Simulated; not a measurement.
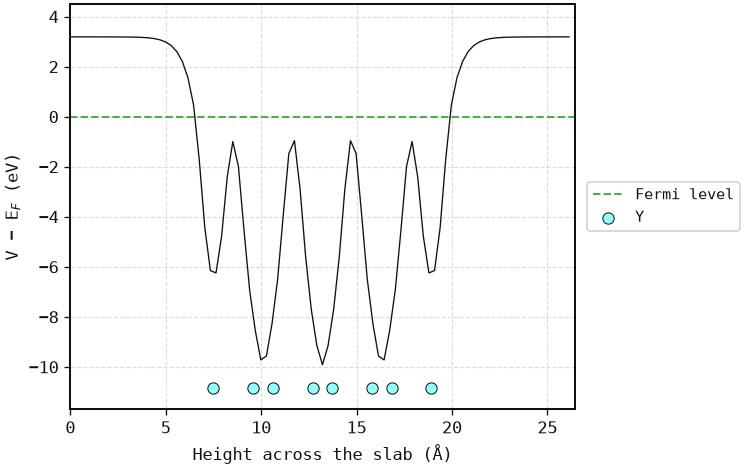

Plane-averaged electrostatic potential energy of an electron across the slab; circles at the bottom mark the heights of the atoms.

System: a (100) slab cut from Y (P6_3/mmc), 8 atoms in the cell; a = 3.60 Å, b = 5.59 Å, c = 26.42 Å, α = 90.00°, β = 90.00°, γ = 90.00°.

DFT PBEsol, scalar-relativistic, plane waves, PAW, no spin polarisation, 10×6×1 k mesh, Fermi-Dirac smearing of 0.3 eV.

What is the work function?

The work function is 3.19 eV, the same on both faces. The two vacuum levels agree, so the slab has no net dipole along its normal.

How thick are slab and vacuum?

The outermost atoms are 11.4 Å apart, which leaves 15.0 Å of vacuum in a cell 26.4 Å high.

The atoms aren't at rest in this cell (largest force 0.4 eV/Å), so the relaxed material can differ.

Cost: the PBEsol single point behind this (8 atoms in its input) took 47 s on one thread of Intel Xeon 6975P-C (Granite Rapids), with a peak memory of 1.2 GiB. The host was shared, and the program was a development build.
